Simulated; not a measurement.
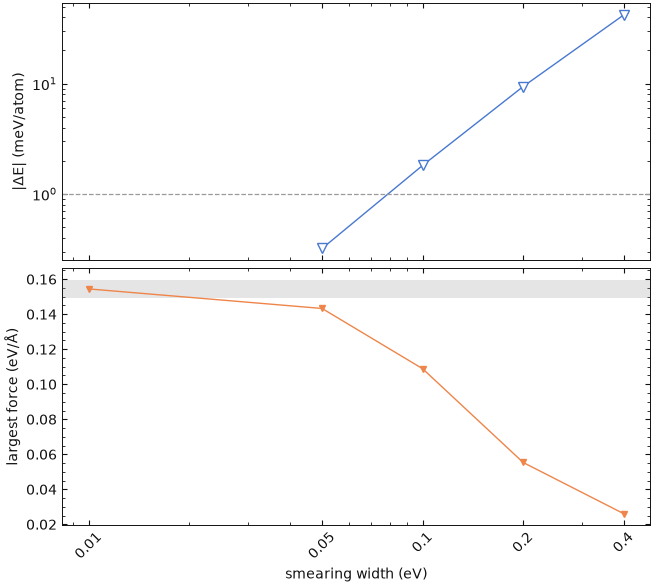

Convergence test: the smearing width is varied and all else is held.
CoO (P3m1, 4 atoms in the cell); DFT PBEsol, scalar-relativistic, plane waves, PAW; cutoff 420 eV, 9×9×4 k-mesh, collinear spins, Gaussian smearing.
ΔE is the free energy less its value at the smallest setting, 0.01 eV.
Dashed lines or grey bands mark the tolerance: 1 meV/atom and 0.005 eV/Å.
On logarithmic panels, open markers lie below the reference value and filled ones above.
The atoms sit off their equilibrium sites.

> From which setting is the free energy converged to 1 meV/atom?

The free energy is within 1 meV/atom of the smallest setting's value from 0.05 eV down. It is off by 42 meV/atom at 0.4 eV, 9.4 meV/atom at 0.2 eV and 1.8 meV/atom at 0.1 eV (always below it). The free energy falls with the width because it holds the −TS term of the fractional occupations.

> And the largest force, to 0.005 eV/Å?

The largest force at the last setting but one, 0.05 eV, is still more than 0.005 eV/Å from the smallest setting's value, so the scan doesn't show it converged. It is 0.026 eV/Å at 0.4 eV, 0.109 eV/Å at 0.1 eV, 0.143 eV/Å at 0.05 eV and 0.154 eV/Å at 0.01 eV.

Timing: 5 timed runs behind this (PBEsol single point; inputs of 4 atoms) needed 27 to 31 s of wall time each (median 28 s), on one thread of Intel Xeon Platinum 8259CL (Skylake/Cascade Lake). The hosts were shared, so the times are rough. The program was a development build.
